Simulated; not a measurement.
# H vacancy in AlH₃: how the atoms around it move

An H vacancy in AlH₃, a crystal with space group R3̄c: charge state +1, in a supercell of 63 atoms. The atoms were relaxed with r²SCAN.

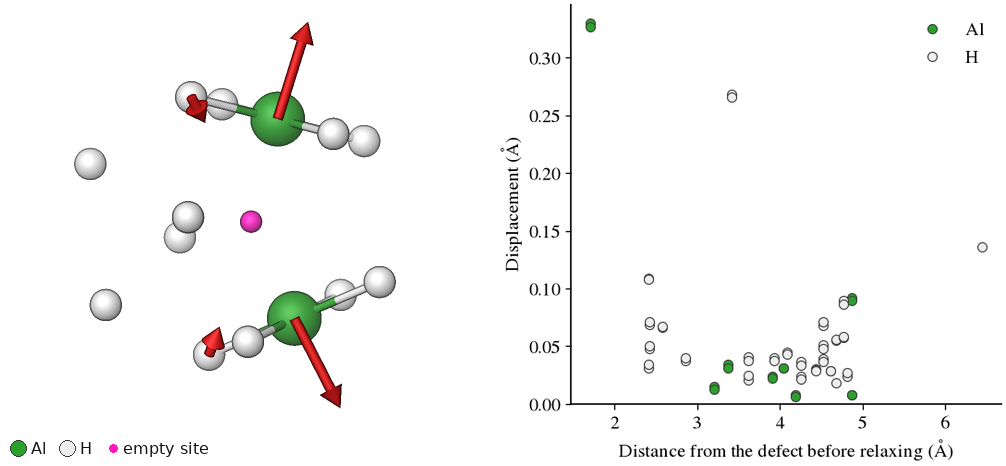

Left: the surroundings of the defect before relaxing, with arrows 5 times as long as the displacements. Right: how far each atom moves.

The nearest neighbours of the empty site are two Al. Their distance from it grows from 1.71 to 2.04 Å on average. The largest displacement is 0.33 Å; beyond 4.4 Å, half the shortest distance between a defect and its periodic image, no atom moves by more than 0.14 Å.

Cost of the run (relaxation of atoms, r2SCAN, Al16H47, 63 atoms, charge +1, k-mesh 1×1×1, cutoff 500 eV): 25 s of wall time on 4 threads of Arm Neoverse V1, shared host.
